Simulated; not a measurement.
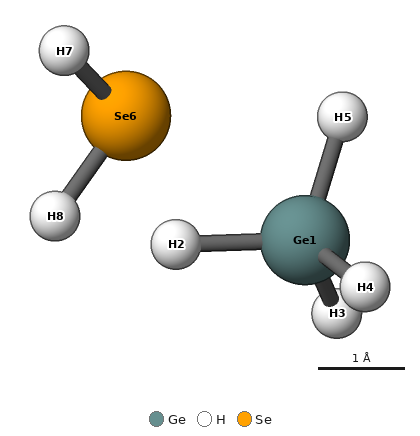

The structure (ball-and-stick view, seen at a tilt; atoms are numbered from 1 in the order of the input). Sticks mark near contacts. Bond lengths as drawn: Ge–H 1.53 to 1.54 Å and H–Se 1.47 Å.

**Single-point calculation, with input and output: GeH6Se**

- system: GeH6Se
- method: RKS r2SCAN-D4/def2-TZVPPD

The geometry: rigid move from PBE0-D4/def2-TZVP.

Input file:
```yaml
crystal:
  periodic: [false, false, false]
  atoms:
    - {symbol: Ge, position_ang: [-0.159340, 0.013185, -1.460604]}
    - {symbol: H, position_ang: [1.230064, -0.069794, -0.813887]}
    - {symbol: H, position_ang: [-0.997402, -1.201137, -1.043849]}
    - {symbol: H, position_ang: [0.002289, 0.016937, -2.989843]}
    - {symbol: H, position_ang: [-0.856942, 1.306549, -1.023247]}
    - {symbol: Se, position_ang: [-0.397780, -0.009997, 2.723935]}
    - {symbol: H, position_ang: [0.644233, 1.016832, 2.616608]}
    - {symbol: H, position_ang: [0.598371, -1.077916, 2.586656]}
basis:
  gaussian: {orbitals: "def2-TZVPPD.json"}
hamiltonian: {xc: r2scan, dispersion: d4}
```

Run on 4 threads of Intel Xeon @ 2.50GHz, 84 GiB of memory available, shared host.

Command:
```bash
dft run in.yaml --threads 4 --pin off --events-out ev --progress --plain --max-ram 9574MiB
```

What the program printed:
```
Functional definition: r2SCAN
  name "r2SCAN"
  cite "Furness, Kaplan, Ning, Perdew & Sun, J. Phys. Chem. Lett. 11, 8208 (2020) doi:10.1021/acs.jpclett.0c02405"
  cite "Furness, Kaplan, Ning, Perdew & Sun, J. Phys. Chem. Lett. 11, 9248 (2020) doi:10.1021/acs.jpclett.0c03077"
  parent r2scan
  parameter k0 = 0.174
  parameter k1 = 0.065
  parameter a1 = 4.9479
  exchange = r2scan_x(k0 = k0, k1 = k1, a1 = a1)
  correlation = r2scan_c
1150 factors; their error is unknown
mean field evaluation 1: about -121963.7723 eV, gradient 2.1e1 eV
mean field evaluation 2: about -121964.2126 eV, gradient 1.9e1 eV
mean field evaluation 4: about -121964.5189 eV, gradient 6.2e-1 eV
mean field evaluation 8: about -121964.5024 eV, gradient 1.6e-1 eV
mean field -121964.50244264 eV, -4482.1127942581 hartree, gradient 7.1e-5 eV, S^2 0.000000; 0 other end points of the search recorded, 0 dependent functions left out
reference -121964.50246046 eV, -4482.1127949128 hartree; 36, 36 occupied and 177, 177 virtual orbitals, 1150 factors
Total energy: -121964.52901775 eV, -4482.1137708753 hartree
```

Summary:

| quantity | value |
| --- | --- |
| outcome | converged |
| total energy | −121964.5290 eV |
| mean-field energy | −121964.5025 eV |
| dispersion energy | −0.0266 eV |
| SCF solution under orbital rotations | stable |
| wall time | 2.5 s (CPU time 8.4 s) |
| peak memory | 0.48 GiB |
